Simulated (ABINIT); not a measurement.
## NaH (Fm-3m): G0W0 in ABINIT against the k mesh

How does the gap of NaH (Fm-3m) converge in the k mesh?

Method: PBE and many-body steps on it, plane waves, in ABINIT 10.8.3.

**1. Starting point**

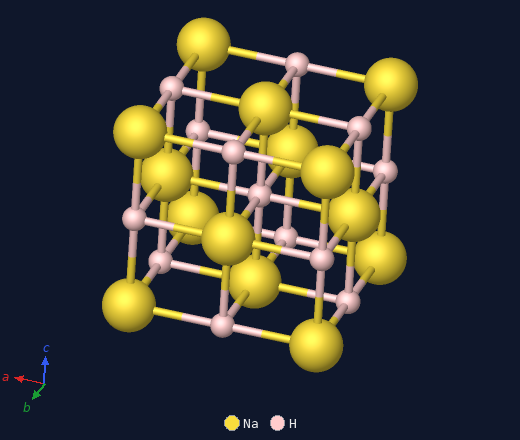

Start, viewed from a free direction; sodium yellow, hydrogen pink. This picture shows the conventional cell, with its axes. Some periodic images of atoms are drawn too.

Structure file:

```cif
data_structure
_symmetry_space_group_name_H-M 'Fm-3m'
_symmetry_Int_Tables_number 225
_cell_length_a 4.7728
_cell_length_b 4.7728
_cell_length_c 4.7728
_cell_angle_alpha 90.000
_cell_angle_beta 90.000
_cell_angle_gamma 90.000
_cell_volume 108.73
loop_
_atom_site_label
_atom_site_type_symbol
_atom_site_symmetry_multiplicity
_atom_site_Wyckoff_symbol
_atom_site_fract_x
_atom_site_fract_y
_atom_site_fract_z
_atom_site_occupancy
Na1 Na 4 a 0.00000 0.00000 0.00000 1
H1 H 4 b 0.50000 0.00000 0.00000 1
```

The cell and positions are those that the Materials Project relaxed with its own functionals (PBE, PBE+U or r2SCAN), kept fixed.

**2. Empty states on the mesh, 4×4×4 mesh, 94 bands**

This step: ABINIT 10.8.3; DFT, PBE, plane waves, norm-conserving pseudopotentials.

The sums over transitions need many empty states on a uniform mesh; this step solves for them.

The input, run.abi:

```
acell 3*1.0 Angstrom
rprim 
  -0.000000000000 2.386421665200 2.386421665200
  2.386421665200 -0.000000000000 2.386421665200
  2.386421665200 2.386421665200 -0.000000000000
ntypat 2
znucl 11 1
natom 2
typat 1 2
xred 
  0.000000000000 0.000000000000 0.000000000000
  0.500000000000 0.500000000000 0.500000000000
pp_dirpath "pseudos"
pseudos "Na.upf, H.upf"
ecut 38
ngkpt 4 4 4
nshiftk 1
shiftk 0 0 0
kptopt 1
chksymbreak 0
irdden 1
istwfk *1
nband 94
prtvol 0
optdriver 6
gwr_task "HDIAGO"
paral_kgb 0
occopt 1
indata_prefix "in"
outdata_prefix "out"
tmpdata_prefix "tmp"
```

Run with:

```sh
$ OMP_NUM_THREADS=1 mpirun -n 4 abinit run.abi > log
```

Numbers of over 12 decimals in the logs are rounded to 6 here.

Log:

```text
.Version 10.8.3 of ABINIT. v10.8.2 released Aug 2026.

 Symmetries : space group Fm -3 m (#225); Bravais cF (face-center cubic)
[... echo of the input left out ...]
== DATASET  1 ==================================================================
-   mpi_nproc: 4, omp_nthreads: 1 (-1 if OMP is not activated)

--- !DatasetInfo
iteration_state: {dtset: 1, }
dimensions: {natom: 2, nkpt: 8, mband: 94, nsppol: 1, nspinor: 1, nspden: 1, mpw: 2085, }
cutoff_energies: {ecut:  38.0, pawecutdg:  -1.0, }
[...]
Indirect band gap semiconductor
 Fundamental gap:     3.829 (eV)
   VBM:    -0.504 (eV) at k: [-2.5000E-01,  5.0000E-01,  2.5000E-01]
   CBM:     3.325 (eV) at k: [ 5.0000E-01,  0.0000E+00,  0.0000E+00]
 Direct gap:         4.708 (eV) at k: [ 5.0000E-01,  0.0000E+00,  0.0000E+00]

== END DATASET(S) ==============================================================
================================================================================

 -outvars: echo values of variables after computation  --------
           etotal      0.0000000000E+00
            nband          94
             nkpt           8
          spgroup         225
 [... the other variables as echoed above ...]

 Calculation completed.
```

Wall time 17 s (4 MPI ranks of Arm Neoverse V1, shared host); peak memory 1.1 GiB; 69 s of CPU time.

This step gave:

```yaml
gap: 3.829 eV
k_of_the_valence_top: -0.25, 0.5, 0.25
k_of_the_conduction_bottom: 0.5, 0, 0
least_direct_gap: 4.708 eV
k_points_computed: 8
lowest_point_of_the_top_converged_band_above_the_valence_top: 110.5533 eV
```

On this mesh the gap is 3.829 eV.

The density comes from a self-consistent run that is not shown.

**3. Empty states on the mesh, 2×2×2 mesh, 29 bands**

run.abi, as its differences from that of step 2:

```diff
@@ -15,3 +15,3 @@
 ecut 38
-ngkpt 4 4 4
+ngkpt 2 2 2
 nshiftk 1
@@ -20,10 +20,10 @@
 chksymbreak 0
+iscf -2
 irdden 1
 istwfk *1
-nband 94
+nband 29
+nbdbuf 4
+tolwfr 1e-09
+nstep 60
 prtvol 0
-optdriver 6
-gwr_task "HDIAGO"
-paral_kgb 0
-occopt 1
 indata_prefix "in"
```

Log:

```text
.Version 10.8.3 of ABINIT. v10.8.2 released Aug 2026.

 Symmetries : space group Fm -3 m (#225); Bravais cF (face-center cubic)
[... echo of the input left out ...]
== DATASET  1 ==================================================================
-   mpi_nproc: 4, omp_nthreads: 1 (-1 if OMP is not activated)
-    --> not optimal distribution: autoparal keyword recommended in input file <--

--- !DatasetInfo
iteration_state: {dtset: 1, }
dimensions: {natom: 2, nkpt: 3, mband: 29, nsppol: 1, nspinor: 1, nspden: 1, mpw: 2085, }
cutoff_energies: {ecut:  38.0, pawecutdg:  -1.0, }
[...]
0.56757    0.59999    0.59999    0.59999    0.63341    0.76428    0.76428    0.88343
   0.88343    0.88343    1.20892    1.63758    1.63758    1.63758    1.72294    1.72294
   1.75410    1.75410    1.75410    1.75862    1.82764
 prteigrs : prtvol=0 or 1, do not print more k-points.

== END DATASET(S) ==============================================================
================================================================================

 -outvars: echo values of variables after computation  --------
            nband          29
             nkpt           3
          spgroup         225
 [... the other variables as echoed above ...]

 Calculation completed.
```

Elapsed: 2.4 s, on 4 MPI ranks; peak memory 0.07 GiB.

This step gave:

```
gap                                                           : 4.012 eV
k of the valence top                                          : 0.5, 0.5, 0
k of the conduction bottom                                    : 0.5, 0, 0
least direct gap                                              : 4.708 eV
k points computed                                             : 3
lowest point of the top converged band, above the valence top : 38.39 eV
```

On this mesh the gap is 4.012 eV.

**4. Empty states on the mesh, 6×6×6 mesh, 29 bands**

run.abi, as its differences from that of step 3:

```diff
@@ -15,3 +15,3 @@
 ecut 38
-ngkpt 2 2 2
+ngkpt 6 6 6
 nshiftk 1
```

Log:

```text
.Version 10.8.3 of ABINIT. v10.8.2 released Aug 2026.

 Symmetries : space group Fm -3 m (#225); Bravais cF (face-center cubic)
[... echo of the input left out ...]
== DATASET  1 ==================================================================
-   mpi_nproc: 4, omp_nthreads: 1 (-1 if OMP is not activated)

--- !DatasetInfo
iteration_state: {dtset: 1, }
dimensions: {natom: 2, nkpt: 16, mband: 29, nsppol: 1, nspinor: 1, nspden: 1, mpw: 2085, }
cutoff_energies: {ecut:  38.0, pawecutdg:  -1.0, }
[...]
0.56757    0.59999    0.59999    0.59999    0.63341    0.76428    0.76428    0.88343
   0.88343    0.88343    1.20892    1.63758    1.63758    1.63758    1.72294    1.72294
   1.75410    1.75410    1.75410    1.75862    1.82764
 prteigrs : prtvol=0 or 1, do not print more k-points.

== END DATASET(S) ==============================================================
================================================================================

 -outvars: echo values of variables after computation  --------
            nband          29
             nkpt          16
          spgroup         225
 [... the other variables as echoed above ...]

 Calculation completed.
```

Elapsed: 4.3 s, on 4 MPI ranks; peak memory 0.25 GiB; 17 s of CPU time.

Numbers from this step:

```
gap                                                           : 3.877 eV
k of the valence top                                          : -0.3333, 0.5, 0.1667
k of the conduction bottom                                    : 0.5, 0, 0
least direct gap                                              : 4.708 eV
k points computed                                             : 16
lowest point of the top converged band, above the valence top : 38.26 eV
```

On this mesh the gap is 3.877 eV.

**5. Screening, 2×2×2 mesh, 25 bands, screening to 130.6 eV**

The RPA dielectric matrix is built and inverted for each q.

This step: RPA screening on PBE, plane waves, norm-conserving pseudopotentials.

run.abi, as its differences from that of step 4:

```diff
@@ -15,3 +15,3 @@
 ecut 38
-ngkpt 6 6 6
+ngkpt 2 2 2
 nshiftk 1
@@ -20,10 +20,11 @@
 chksymbreak 0
-iscf -2
-irdden 1
 istwfk *1
-nband 29
-nbdbuf 4
-tolwfr 1e-09
-nstep 60
-prtvol 0
+occopt 1
+irdwfk 1
+optdriver 3
+nband 25
+ecuteps 4.8
+inclvkb 2
+awtr 1
+symchi 1
 indata_prefix "in"
```

Log:

```text
.Version 10.8.3 of ABINIT. v10.8.2 released Aug 2026.

 Symmetries : space group Fm -3 m (#225); Bravais cF (face-center cubic)
[... echo of the input left out ...]
== DATASET  1 ==================================================================
-   mpi_nproc: 4, omp_nthreads: 1 (-1 if OMP is not activated)

--- !DatasetInfo
iteration_state: {dtset: 1, }
dimensions: {natom: 2, nkpt: 3, mband: 25, nsppol: 1, nspinor: 1, nspden: 1, mpw: 2085, }
cutoff_energies: {ecut:  38.0, pawecutdg:  -1.0, }
electrons: {nelect:   1.00000000E+01, charge:   0.00000000E+00, occopt:   1.00000000E+00, tsmear:   1.00000000E-02, }

 SCREENING: Calculation of the susceptibility and dielectric matrices

 Based on a program developped by R.W. Godby, V. Olevano, G. Onida, and L. Reining.
 Incorporated in ABINIT by V. Olevano, G.-M. Rignanese, and M. Torrent.
.Using double precision arithmetic ; gwpc =  8

[... cell and pseudopotentials left out ...]
--------------------------------------------------------------------------------

 ==== K-mesh for the wavefunctions ====
 Number of points in the irreducible wedge :     3
[... list of points left out ...]
 Together with 48 symmetry operations and time-reversal symmetry
 yields     8 points in the full Brillouin Zone.

 ==== Q-mesh for the screening function ====
 Number of points in the irreducible wedge :     3
[... list of points left out ...]
 Together with 48 symmetry operations and time-reversal symmetry
 yields     8 points in the full Brillouin Zone.

 setmesh: FFT mesh size selected  =    24x   24x   24
          total number of points  =        13824

 vcoul_init : cutoff-mode = AUXILIARY_FUNCTION
 q-points for optical limit:   1
     1)      0.000010    0.000020    0.000030

- screening: taking advantage of time-reversal symmetry
- Maximum band index for partially occupied states nbvw = 5
- Remaining bands to be divided among processors   nbcw = 20
- Number of bands treated by each node ~5

 Number of electrons calculated from density =   10.0000; Expected =   10.0000
 average of density, n =  0.054517
 r_s =    1.6360
 omega_plasma =   22.5228 [eV]

 calculating chi0 at frequencies [eV] :
  1    0.000000E+00    0.000000E+00
  2    0.000000E+00    2.252276E+01

--------------------------------------------------------------------------------
  q-point number  1        q = ( 0.000000, 0.000000, 0.000000) [r.l.u.]
--------------------------------------------------------------------------------
[... chi0 elements left out ...]
 For q-point:  0.000010 0.000020 0.000030
  dielectric constant =   5.1331
  dielectric constant without local fields =   5.7931

  Average fulfillment of the sum rule on Im[epsilon] for q-point    1 :     28.75  [%]
[... wings left out ...]
  q-point number  2        q = ( 0.500000, 0.000000, 0.000000) [r.l.u.]
--------------------------------------------------------------------------------
[... chi0 elements left out ...]
  Average fulfillment of the sum rule on Im[epsilon] for q-point    2 :     36.76  [%]

 [... 1 further q-points ...]
```

Elapsed: 1.8 s, on 4 MPI ranks; peak memory 0.08 GiB; 7 s of CPU time.

This step gave:

- ε∞ with local fields, on this mesh, along the program's q direction: 5.133
- the same without local fields: 5.793
- plasma frequency: 22.52 eV
- plane waves in the screening matrix: 89

Local fields lower ε∞ by 11 %. On a Γ-centred mesh this coarse the value itself is usually too large, while a short band sum pulls it down.

**6. 2×2×2**

This step: G0W0 on PBE, plane waves, norm-conserving pseudopotentials.

run.abi, as its differences from that of step 5:

```diff
@@ -23,8 +23,19 @@
 irdwfk 1
-optdriver 3
+optdriver 4
 nband 25
+gwcalctyp 0
+ecutsigx 38
+symsigma 1
+nkptgw 3
+kptgw 
+  0.5000000000 0.5000000000 0.0000000000
+  0.5000000000 0.0000000000 0.0000000000
+  0.0000000000 0.0000000000 0.0000000000
+bdgw 
+  3 7
+  3 7
+  2 9
 ecuteps 4.8
-inclvkb 2
-awtr 1
-symchi 1
+irdscr 1
+ppmodel 1
 indata_prefix "in"
```

Log:

```text
.Version 10.8.3 of ABINIT. v10.8.2 released Aug 2026.

 Symmetries : space group Fm -3 m (#225); Bravais cF (face-center cubic)
[... echo of the input left out ...]
== DATASET  1 ==================================================================
-   mpi_nproc: 4, omp_nthreads: 1 (-1 if OMP is not activated)

--- !DatasetInfo
iteration_state: {dtset: 1, }
dimensions: {natom: 2, nkpt: 3, mband: 25, nsppol: 1, nspinor: 1, nspden: 1, mpw: 2085, }
cutoff_energies: {ecut:  38.0, pawecutdg:  -1.0, }
electrons: {nelect:   1.00000000E+01, charge:   0.00000000E+00, occopt:   1.00000000E+00, tsmear:   1.00000000E-02, }

 SIGMA: Calculation of the GW corrections

 Based on a program developped by R.W. Godby, V. Olevano, G. Onida, and L. Reining.
 Incorporated in ABINIT by V. Olevano, G.-M. Rignanese, and M. Torrent.
.Using double precision arithmetic ; gwpc =  8

[... cell and pseudopotentials left out ...]
--------------------------------------------------------------------------------

 ==== K-mesh for the wavefunctions ====
 Number of points in the irreducible wedge :     3
[... list of points left out ...]
 Together with 48 symmetry operations and time-reversal symmetry
 yields     8 points in the full Brillouin Zone.

 ==== Q-mesh for screening function ====
 Number of points in the irreducible wedge :     3
[... list of points left out ...]
 Together with 48 symmetry operations and time-reversal symmetry
 yields     8 points in the full Brillouin Zone.

 vcoul_init : cutoff-mode = AUXILIARY_FUNCTION
 q-points for optical limit:   1
     1)      0.000010    0.000020    0.000030
 setmesh: FFT mesh size selected  =    36x   36x   36
          total number of points  =        46656

 Number of electrons calculated from density =   10.0000; Expected =   10.0000
 average of density, n =  0.054517
 r_s =    1.6360
 omega_plasma =   22.5228 [eV]

 === KS Band Gaps ===
  >>>> For spin  1
   Minimum direct gap =   4.7080 [eV], located at k-point      :   0.5000  0.0000  0.0000
   Fundamental gap    =   4.0122 [eV], Top of valence bands at :   0.5000  0.5000  0.0000
                                       Bottom of conduction at :   0.5000  0.0000  0.0000
 SIGMA fundamental parameters:
 PLASMON POLE MODEL  1
 number of plane-waves for SigmaX                 2085
 number of plane-waves for SigmaC and W             89
 number of plane-waves for wavefunctions          2085
 number of bands                                    25
 number of independent spin polarizations            1
 number of spinorial components                      1
 number of k-points in IBZ                           3
 number of q-points in IBZ                           3
 number of symmetry operations                      48
 number of k-points in BZ                            8
 number of q-points in BZ                            8
 number of frequencies for dSigma/dE                 9
 frequency step for dSigma/dE [eV]                0.25
 number of omega for Sigma on real axis              0
 max omega for Sigma on real axis  [eV]           0.00
 zcut for avoiding poles [eV]                     0.10

 EPSILON^-1 parameters (SCR file):
 dimension of the eps^-1 matrix on file             89
 dimension of the eps^-1 matrix used                89
 number of plane-waves for wavefunctions          2085
 number of bands                                    25
 number of q-points in IBZ                           3
 number of frequencies                               2
 number of real frequencies                          1
 number of imag frequencies                          1

 matrix elements of self-energy operator (all in [eV])

 Perturbative Calculation

--- !SelfEnergy_ee
iteration_state: {dtset: 1, }
kpoint     : [   0.500,    0.500,    0.000, ]
spin       : 1
KS_gap     :    4.893
QP_gap     :    6.587
Delta_QP_KS:    1.694
data: !SigmaeeData |
     Band     E0 <VxcDFT>   SigX SigC(E0)      Z dSigC/dE  Sig(E)    E-E0       E
        3 -22.615 -29.037 -40.010   5.642   0.779  -0.283 -33.190  -4.154 -26.768
        4 -22.615 -29.037 -40.010   5.642   0.779  -0.283 -33.190  -4.154 -26.768
        5  -0.687 -10.572 -14.046   2.354   0.780  -0.283 -11.444  -0.873  -1.560
        6   4.206  -7.575  -3.238  -3.328   0.814  -0.229  -6.754   0.821   5.027
        7   9.705  -5.717  -1.118  -4.244   0.729  -0.373  -5.458   0.259   9.964

--- !SelfEnergy_ee
iteration_state: {dtset: 1, }
kpoint     : [   0.500,    0.000,    0.000, ]
spin       : 1
KS_gap     :    4.708
QP_gap     :    6.426
Delta_QP_KS:    1.718
data: !SigmaeeData |
     Band     E0 <VxcDFT>   SigX SigC(E0)      Z dSigC/dE  Sig(E)    E-E0       E
        3 -22.592 -29.097 -40.074   5.644   0.749  -0.335 -33.091  -3.994 -26.586
[...]
--- !SelfEnergy_ee
iteration_state: {dtset: 1, }
kpoint     : [   0.000,    0.000,    0.000, ]
spin       : 1
KS_gap     :   14.468
QP_gap     :   16.946
Delta_QP_KS:    2.479
data: !SigmaeeData |
     Band     E0 <VxcDFT>   SigX SigC(E0)      Z dSigC/dE  Sig(E)    E-E0       E
[...]
7  15.444  -6.289  -1.206  -5.316   0.759  -0.317  -6.466  -0.177  15.268
        8  15.444  -6.289  -1.206  -5.316   0.759  -0.317  -6.466  -0.177  15.268
        9  15.444  -6.289  -1.206  -5.316   0.759  -0.317  -6.466  -0.177  15.268

 New Fermi energy :        4.661955E-02 Ha ,    1.268583E+00 eV

 === QP Band Gaps ===
  >>>> For spin  1
   Minimum direct gap =   6.4257 [eV], located at k-point      :   0.5000  0.0000  0.0000
   Fundamental gap    =   5.6571 [eV], Top of valence bands at :   0.5000  0.5000  0.0000
                                       Bottom of conduction at :   0.5000  0.0000  0.0000

== END DATASET(S) ==============================================================
================================================================================

 -outvars: echo values of variables after computation  --------
           etotal      0.0000000000E+00
            nband          25
             nkpt           3
          spgroup         225
 [... the other variables as echoed above ...]

 Calculation completed.
```

Elapsed: 2.2 s, on 4 MPI ranks; peak memory 0.11 GiB.

This step gave:

| Item | Value |
| --- | --- |
| G0W0 gap on the points computed | 5.657 eV |
| starting gap on the mesh | 4.012 eV |
| k of the valence top | 0.5, 0.5, 0 |
| k of the conduction bottom | 0.5, 0, 0 |
| Z at the valence top | 0.78 |
| Z at the conduction bottom | 0.812 |
| least direct G0W0 gap on the computed points | 6.426 eV |

[end of part 1 of 2]

[Paths, hosts, dates, memory and timing lines, banners, echoed tables and standing remarks are left out of the program output.]

[Logs are printed without paths, hosts, clocks, repeated set-up lines and the standing remarks that a program may print on its own settings, such as how far it seeks lower states.]

[Runs of the session that timed out or met a known fault of the program may be left out.]

[Hosts, paths, dates, database ids (printed as entryN), source tags and the programs' standing remarks are cut or masked in the printed files.]

[G0W0 gaps are taken among the corrected bands and points alone; a level outside them can change the order at an edge.]

[Where the unnamed code stands beside ABINIT at settings called matched, ABINIT's density can come from a denser mesh and the files from another edition; pairs whose starting gaps differed by over 0.03 eV were left out, so agreement reads better than it is.]
